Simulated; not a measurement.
Run report: SnSe2, single-point calculation

System: SnSe2 (P-3m1, 9 atoms in the cell).
Method: DFT, LDA, plane waves, PAW, no spin polarisation.

The structure derives from a Materials Project entry. Figures and captions count atoms from 1; the log counts them from 0 in places.

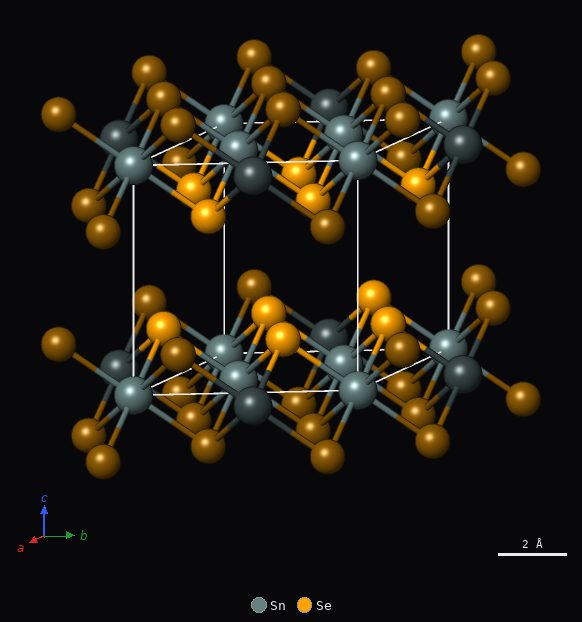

The structure (ball-and-stick view of the cell of the calculation, seen slightly off an axis; neighbours outside the cell are drawn fainter). Near neighbours in the crystal (not all of them lie inside the picture): Sn has 6 Se at 2.75 Å; Se has 3 Sn at 2.75 Å.

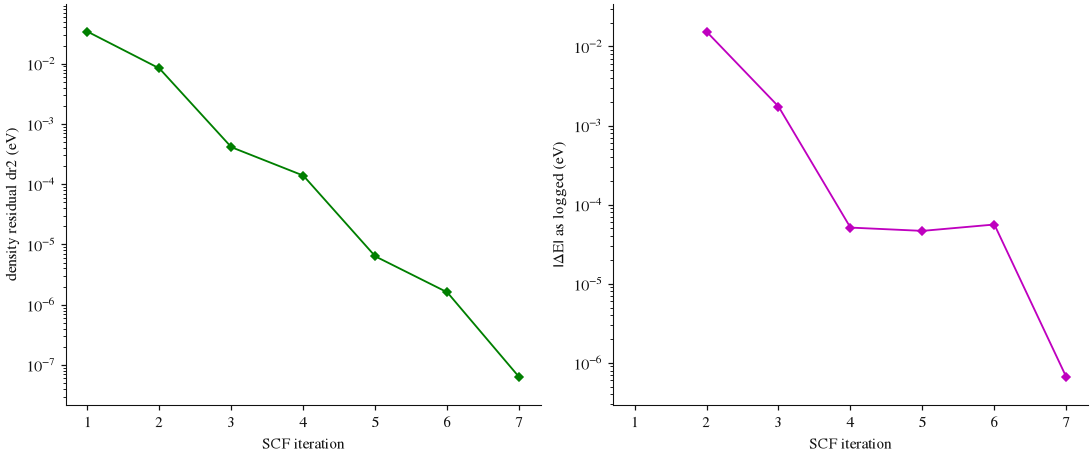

Convergence of the self-consistent field: density residual dr2 and size of the energy change against the SCF iteration. The residual falls at every step.

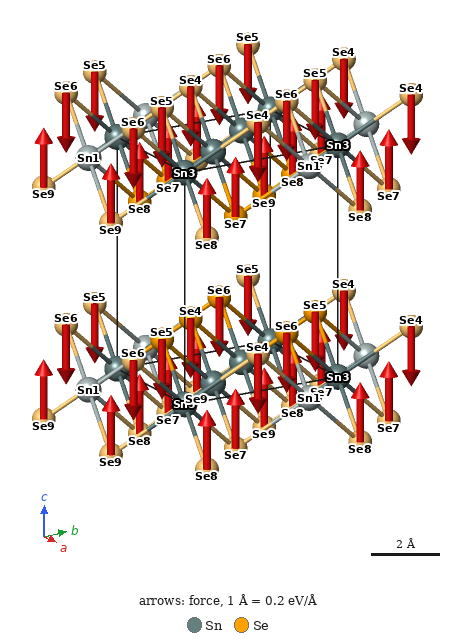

Forces on the atoms as red arrows (ball-and-stick view of the cell of the calculation, seen slightly off an axis; neighbours outside the cell are drawn fainter; atoms are numbered from 1 in the order of the input). The largest act on all 6 Se atoms (0.36 eV/Å). The geometry is not a stationary point of this energy.

The input that produced these results follows, with the program's output.

## Input file
```yaml
crystal:
  lattice:
    - [5.8075084671, -3.3529665769, 0.0]
    - [-5.8075084672, -3.3529665768, 0.0]
    - [0.0, 0.0, -6.9711010426]
  atoms:
    - { symbol: Sn, position: [0.3333333333, 0.6666666667, 0.0] }
    - { symbol: Sn, position: [0.6666666667, 0.3333333333, 0.0] }
    - { symbol: Sn, position: [0.0, 0.0, 0.0] }
    - { symbol: Se, position: [0.3333333333, 0.3333333333, 0.2287385472] }
    - { symbol: Se, position: [0.6666666667, 1.0, 0.2287385472] }
    - { symbol: Se, position: [0.0, 0.6666666667, 0.2287385472] }
    - { symbol: Se, position: [1.0, 0.3333333333, 0.7712614528] }
    - { symbol: Se, position: [0.3333333333, 1.0, 0.7712614528] }
    - { symbol: Se, position: [0.6666666667, 0.6666666667, 0.7712614528] }
kpoints:
  mp_grid: { grid: [6, 6, 6] }
hamiltonian:
  xc: lda
scf:
  occupations: { method: gaussian, width: 0.01 }
output:
  forces: true
  eigenvalues: true
  stress: true
```

Command:
```bash
dft run input.yaml --threads 2 --pin off --max-ram 5120MiB --backend cpu --events-out ev --progress --plain --runs-dir out
```

## Output
```
Engine: dft, x86_64-unknown-linux-gnu
Pseudopotentials: kind: paw
Pseudopotential: Sn, paw, valence charge 14, recommended cutoff 420 eV (normal), Sn.paw
Pseudopotential: Se, paw, valence charge 16, recommended cutoff 420 eV (normal), Se.paw
Functional definition: SPW92
  exchange = slater_x
  correlation = pw_c
Crystal: 9 atoms, lattice volume = 271.488 Å³
Basis set: ecut = 420 eV, 5339 PW (Γ)
Bands: 83, of which v1, the nominal top of the filled ones, is band 69 counted from 1 (68 counted from 0)
Symmetry: 36 space group operations
Space group: P-3m1 (ITA 164), of the structure as read, at distance tolerance 6.5e-5 Å
k-points: 34 of 216
Non-local potential: Sn, projectors of the file, l = 0: 2, l = 1: 2, l = 2: 2, l = 3: 2
Non-local potential: Se, projectors of the file, l = 0: 2, l = 1: 2, l = 2: 3, l = 3: 1
PAW form: soft (Blöchl's): semilocal exchange-correlation on the pseudo side does not see the compensation charge
PAW frozen core: Sn, regenerated for the run's functional, and the local potential with it (the file was generated under x = pbe(κ = 0.804, μ = 0.2195149727645171), c = pbe(β = 0.06672455060314922))
PAW frozen core: Se, regenerated for the run's functional, and the local potential with it (the file was generated under x = pbe(κ = 0.804, μ = 0.2195149727645171), c = pbe(β = 0.06672455060314922))
PAW one-centre angular grid: Sn, 590 points (default); XC on 64 Gauss nodes
PAW one-centre angular grid: Se, 590 points (default); XC on 64 Gauss nodes
Initial density: superposition of atomic densities (neutral atoms: chi_scale 0, normalization atom), corrected by the library's trained network
Initial wavefunctions: pseudopotential atomic-orbital guess
Functional: x = slater, c = lda
SCF iter   1: F=—  HF=-49940.646053 eV  |F-HF|=—  |Δ(HF+E_count)|=         —  Δρ=4.99e-3  dr2=3.41e-2  ethr=1.77e-3  ⟨swp⟩=5.9  Hψ=10446  notcnv=0  defer=29
preconditioner: auto → Resta (q_TF=auto, 2.437 Å⁻¹)  ε∞=2.6  [insulator: Δε(μ)=0.543 eV  Ē_g=15.540 eV  σ=0.010 eV  W_gap=1.00  n_scr=70 (ndim 8)  ℏωp=19.9 eV  f_vac=0.190  D(μ)=0.00/eV (n_scr^D=0)  ε∞_Penn≈2.6]
SCF iter   2: F=—  HF=-49940.630699 eV  |F-HF|=—  |Δ(HF+E_count)|=   1.54e-2  Δρ=2.47e-3  dr2=8.35e-3  ethr=2.47e-5  ⟨swp⟩=2.1  Hψ=4754  notcnv=0  defer=300
SCF iter   3: F=—  HF=-49940.628962 eV  |F-HF|=—  |Δ(HF+E_count)|=   1.74e-3  Δρ=3.83e-4  dr2=4.12e-4  ethr=6.05e-6  ⟨swp⟩=2.0  Hψ=4024  notcnv=0  defer=198
automatic band count: iteration 3 solves 80 bands in place of 83: the levels show a gap, and the empty bands left out lie too high to hold charge; the band table lists the bands solved (type scf.n_extra_bands for more)
SCF iter   4: F=—  HF=-49940.629013 eV  |F-HF|=—  |Δ(HF+E_count)|=   5.13e-5  Δρ=1.61e-4  dr2=1.39e-4  ethr=2.99e-7  ⟨swp⟩=2.0  Hψ=4023  notcnv=0  defer=198
SCF iter   5: F=—  HF=-49940.628967 eV  |F-HF|=—  |Δ(HF+E_count)|=   4.66e-5  Δρ=3.81e-5  dr2=6.36e-6  ethr=1.01e-7  ⟨swp⟩=2.0  Hψ=3848  notcnv=0  defer=198
SCF iter   6: F=—  HF=-49940.628911 eV  |F-HF|=—  |Δ(HF+E_count)|=   5.61e-5  Δρ=2.28e-5  dr2=1.61e-6  ethr=4.61e-9  ⟨swp⟩=2.0  Hψ=4868  notcnv=0  defer=198
SCF iter   7: F=-49940.628910 eV  HF=-49940.628910 eV  |F-HF|=3.06e-8  |Δ(HF+E_count)|=   6.60e-7  Δρ=3.26e-6  dr2=6.29e-8  ethr=7.25e-11  ⟨swp⟩=7.6  Hψ=14117  notcnv=0
SCF 1 converged in 7 iterations: F = -49940.628910 eV  dr2 = 6.29e-8
  greatest PAW one-centre occupation: 1.000 electrons in one spin orbital (limit 2), on the Se atom at site 8 (counted from 0), in its partial waves of l = 2
SCF converged after 7 iterations
Free energy (F): -49940.628910 eV
Harris-Foulkes:  -49940.628910 eV  (|F-HF|=3.06e-8)
Internal energy: -49940.628910 eV  (E = F + TS)
E sigma→0 (E₀):  -49940.628910 eV
Fermi energy:    5.930110 eV
--- Per-component energies (eV) ---
  E_band       = -2898.574853
  E_kinetic    = 1274.398942
  E_local      = -21073.829607  (includes V_loc(G=0)·N_el)
  E_nonlocal   = -3614.775379
  E_hartree    = 10599.926353
  E_xc         = -1751.182222
  E_vxc        = -878.412436  (∫ρ·V_xc dr)
  E_paw        = -22959.738284  (= ΣΔE_a)
  E_vpaw       = 194.176003  (= ΣTr[D̂ρ^β])
  E_aug_tail   = -0.003696  (compensation charges beyond the density's cutoff)
  E_ewald      = -12430.003885
  E_core_change = 14.578868  (= ΣΔE_core)
  E_smearing   = -0.000000  (= −TS)
  E_closure    = -0.000000  (closes the sum)
  Σ components = -49940.628910   (vs F -49940.628910, Δ=0.00e0)
--- Forces (eV/Å), atoms counted from 1 ---
  atom   1  Sn     0.00000000     0.00000000     0.00000000
  atom   2  Sn     0.00000000    -0.00000000     0.00000000
  atom   3  Sn     0.00000000     0.00000000     0.00000000
  atom   4  Se     0.00000000     0.00000000     0.36077090
  atom   5  Se     0.00000000     0.00000000     0.36077090
  atom   6  Se     0.00000000     0.00000000     0.36077090
  atom   7  Se    -0.00000000    -0.00000000    -0.36077090
  atom   8  Se    -0.00000000    -0.00000000    -0.36077090
  atom   9  Se    -0.00000000    -0.00000000    -0.36077090
  max |Σ_I F_I| component: 1.11e-16 eV/Å
--- Stress (GPa, compression-positive) ---
       -3.791754      -0.000000      -0.000000
       -0.000000      -3.791754      -0.000000
       -0.000000      -0.000000      -3.249054
  P = ⅓ Tr σ = -3.6109 GPa (-36.109 kbar)
--- Band table (eV; the first three rows and the last of 34) ---
  k-point 0: bands = ["-41.2220", "-41.2220", "-41.2220", "-41.2220", "-41.2218", "-41.2218", "-41.2217", "-41.2217", "-41.2217", "-41.2217", "-41.2217", "-41.2217", "-41.1937", "-41.1937", "-41.1936", "-41.1936", "-41.1935", "-41.1935", "-41.1935", "-41.1935", "-41.1934", "-41.1934", "-41.1933", "-41.1933", "-41.1827", "-41.1826", "-41.1824", "-41.1824", "-41.1824", "-41.1824", "-15.3780", "-15.3780", "-15.3780", "-15.3780", "-15.3657", "-15.3657", "-15.3301", "-15.3215", "-15.3215", "-15.3215", "-15.3215", "-15.3212", "-15.3212", "-15.3031", "-15.3031", "-7.7761", "-6.4453", "-5.9945", "-5.9945", "-5.9945", "-5.9945", "-1.4812", "-1.4812", "-0.1780", "2.1768", "2.1768", "2.1768", "2.1768", "2.5319", "2.5319", "4.6125", "4.6125", "4.6125", "4.6125", "5.1280", "5.1679", "5.1679", "5.5331", "5.5331", "6.5238", "7.0932", "7.0932", "8.5686", "10.1267", "10.1267", "11.3533", "11.3533", "11.3533", "11.3533", "12.2871"]
  k-point 1: bands = ["-41.2220", "-41.2220", "-41.2220", "-41.2220", "-41.2218", "-41.2218", "-41.2217", "-41.2217", "-41.2217", "-41.2217", "-41.2217", "-41.2217", "-41.1937", "-41.1937", "-41.1936", "-41.1936", "-41.1935", "-41.1935", "-41.1935", "-41.1935", "-41.1934", "-41.1934", "-41.1933", "-41.1933", "-41.1827", "-41.1826", "-41.1824", "-41.1824", "-41.1824", "-41.1824", "-15.3780", "-15.3780", "-15.3780", "-15.3780", "-15.3657", "-15.3657", "-15.3301", "-15.3215", "-15.3215", "-15.3215", "-15.3215", "-15.3212", "-15.3212", "-15.3031", "-15.3031", "-7.7648", "-6.4675", "-5.9939", "-5.9939", "-5.9939", "-5.9939", "-1.4774", "-1.4774", "-0.1074", "2.1317", "2.1317", "2.1317", "2.1317", "2.5014", "2.5014", "4.7222", "4.7222", "4.7222", "4.7222", "4.7891", "5.1613", "5.1613", "5.5435", "5.5435", "6.8412", "7.1971", "7.1971", "8.5517", "10.1072", "10.1072", "11.0391", "11.0391", "11.0391", "11.0391", "12.1373"]
  k-point 2: bands = ["-41.2220", "-41.2220", "-41.2220", "-41.2220", "-41.2218", "-41.2218", "-41.2217", "-41.2217", "-41.2217", "-41.2217", "-41.2217", "-41.2217", "-41.1937", "-41.1937", "-41.1936", "-41.1936", "-41.1935", "-41.1935", "-41.1935", "-41.1935", "-41.1934", "-41.1934", "-41.1933", "-41.1933", "-41.1827", "-41.1826", "-41.1824", "-41.1824", "-41.1824", "-41.1824", "-15.3780", "-15.3780", "-15.3780", "-15.3780", "-15.3657", "-15.3657", "-15.3301", "-15.3215", "-15.3215", "-15.3215", "-15.3215", "-15.3212", "-15.3212", "-15.3031", "-15.3031", "-7.7412", "-6.5128", "-5.9926", "-5.9926", "-5.9926", "-5.9926", "-1.4696", "-1.4696", "0.0436", "2.0491", "2.0491", "2.0491", "2.0491", "2.4422", "2.4422", "4.2904", "4.9442", "4.9442", "4.9442", "4.9442", "5.1491", "5.1491", "5.5636", "5.5636", "7.2992", "7.4170", "7.4170", "8.5044", "10.0687", "10.0687", "10.5140", "10.5140", "10.5140", "10.5140", "11.8506"]
  k-point 33: bands = ["-41.2220", "-41.2220", "-41.2220", "-41.2219", "-41.2219", "-41.2219", "-41.2216", "-41.2216", "-41.2216", "-41.2216", "-41.2216", "-41.2216", "-41.1936", "-41.1936", "-41.1936", "-41.1936", "-41.1936", "-41.1936", "-41.1935", "-41.1935", "-41.1935", "-41.1934", "-41.1934", "-41.1934", "-41.1825", "-41.1825", "-41.1825", "-41.1825", "-41.1825", "-41.1825", "-15.3979", "-15.3979", "-15.3979", "-15.3472", "-15.3472", "-15.3472", "-15.3373", "-15.3373", "-15.3373", "-15.3120", "-15.3120", "-15.3120", "-15.3080", "-15.3080", "-15.3080", "-6.8715", "-6.8715", "-6.8715", "-6.0067", "-6.0067", "-6.0067", "-0.7804", "-0.7804", "-0.7804", "1.8827", "1.8827", "1.8827", "3.3122", "3.3122", "3.3122", "3.7443", "3.7443", "3.7443", "5.1981", "5.1981", "5.1981", "5.4664", "5.4664", "5.4664", "6.9027", "6.9027", "6.9027", "9.4148", "9.4148", "9.4148", "10.8544", "10.8544", "10.8544", "11.0864", "11.0864"]
```

## Results in brief

```json
{"quantity": "outcome", "value": "converged"}
{"quantity": "space group (tolerance 0.01 Å)", "value": "P-3m1 (164)"}
{"quantity": "electrons treated", "value": "138"}
{"quantity": "free energy", "value": "−49940.6289 eV"}
{"quantity": "Fermi energy", "value": "5.930 eV"}
{"quantity": "gap on the k-point mesh", "value": "0.55 eV"}
{"quantity": "pressure", "value": "−3.61 GPa"}
{"quantity": "largest force (length of the vector)", "value": "0.361 eV/Å"}
{"quantity": "hardware", "value": "2 threads of AMD EPYC (Zen 5), 32 GiB of memory available, shared host"}
{"quantity": "wall time", "value": "6 s (CPU time 12 s)"}
{"quantity": "peak memory", "value": "0.94 GiB"}
```

## Notes

Settings chosen away from the usual ones: hamiltonian.xc set to lda (from pbe); basis.ecutwfc removed.
